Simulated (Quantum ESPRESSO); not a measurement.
# Which phonons couple to the electrons of Ta

Ta, cubic, space group Im3̄m (No. 229); a = 3.245 Å. Computed with LDA in Quantum ESPRESSO: phonons by linear response on 4 × 4 × 4 wavevectors, at the computed lattice constants.

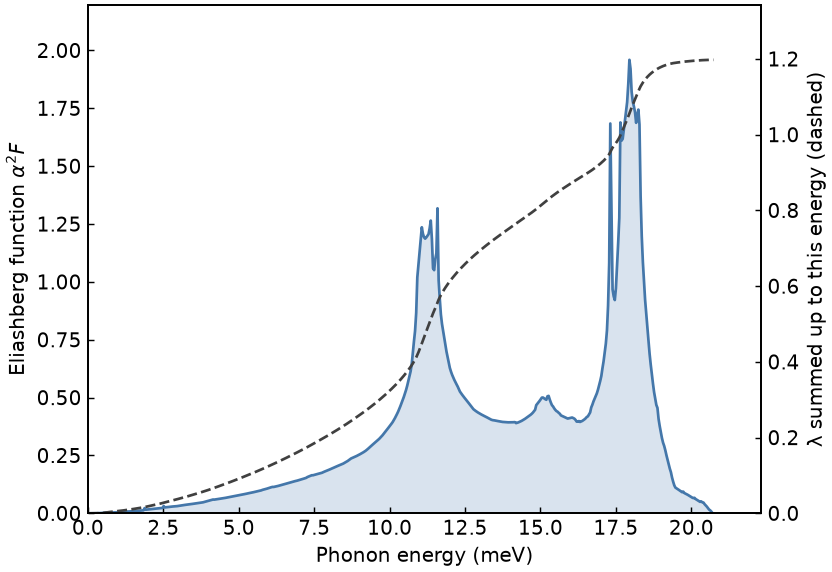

α²F counts the phonons at each energy, weighted by how strongly they scatter electrons at the Fermi level; λ is twice the integral of α²F(ω)/ω. The dashed line ends at λ = 1.21. Half of it comes from phonons under 11.9 meV, although α²F peaks at 17.9 meV: each phonon counts with one over its energy. The logarithmic mean of the phonon energies, weighted by the coupling, is 10.8 meV.

Spin–orbit coupling is left out; with Ta in the crystal it can change these values noticeably.

Wall times in the study that this comes from, which may hold more runs than are used here (LDA, Ta, 1 atom, k-mesh 16×16×16, cutoff 58 Ry, q-mesh 4×4×4), on shared hosts:

| program | run | hardware | wall time |
| --- | --- | --- | --- |
| Quantum ESPRESSO's ph.x | phonons by linear response | 4 MPI ranks of Arm Neoverse V1 | 24 min |
| Quantum ESPRESSO's matdyn.x | phonon density of states, Eliashberg function | 1 thread of Arm Neoverse V1 | 31 s |

Each time is that of one step. Some steps read the files of earlier runs, which need not all be listed here.

[This study's Quantum ESPRESSO runs used version 7.5.]
